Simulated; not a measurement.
# Band structure of AgI

AgI, cubic, space group F4̄3m (No. 216), a = 6.348 Å. The plot shows bands computed with PBE (a plane-wave cutoff of 960 eV and 8 × 8 × 8 k-points). Dots are the computed points. Zero is the top of the valence band.

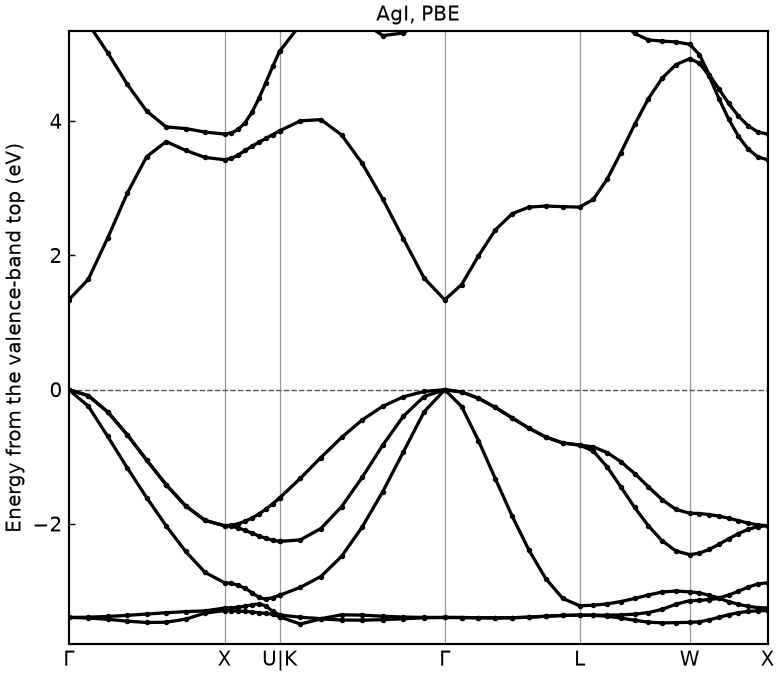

Both band edges lie at Γ on this path. The gap is 1.34 eV and direct on this path, to within 0.01 eV. The top valence bands (5 of them) reach down to −3.5 eV. Gaps from PBE tend to fall short of measured ones, often by a third or more. Spin–orbit coupling is left out; with I in the crystal it would split and shift some of these bands, gaps included.

| point | highest filled (eV) | lowest empty (eV) | difference (eV) |
| --- | --- | --- | --- |
| Γ | 0.00 | 1.34 | 1.34 |
| X | −2.03 | 3.43 | 5.45 |
| U | −1.61 | 3.85 | 5.47 |
| K | −1.61 | 3.85 | 5.47 |
| L | −0.82 | 2.72 | 3.54 |
| W | −1.84 | 4.93 | 6.77 |

Run times and hardware (PBE, AgI, 2 atoms, k-mesh 8×8×8, cutoff 960 eV), all on 2 threads of Arm Neoverse V2, shared host:

| run | dense mesh | wall time |
| --- | --- | --- |
| SCF | – | 4.4 s |
| SCF, dense-mesh levels and bands, from a saved state | 18×18×18 | 33 s |
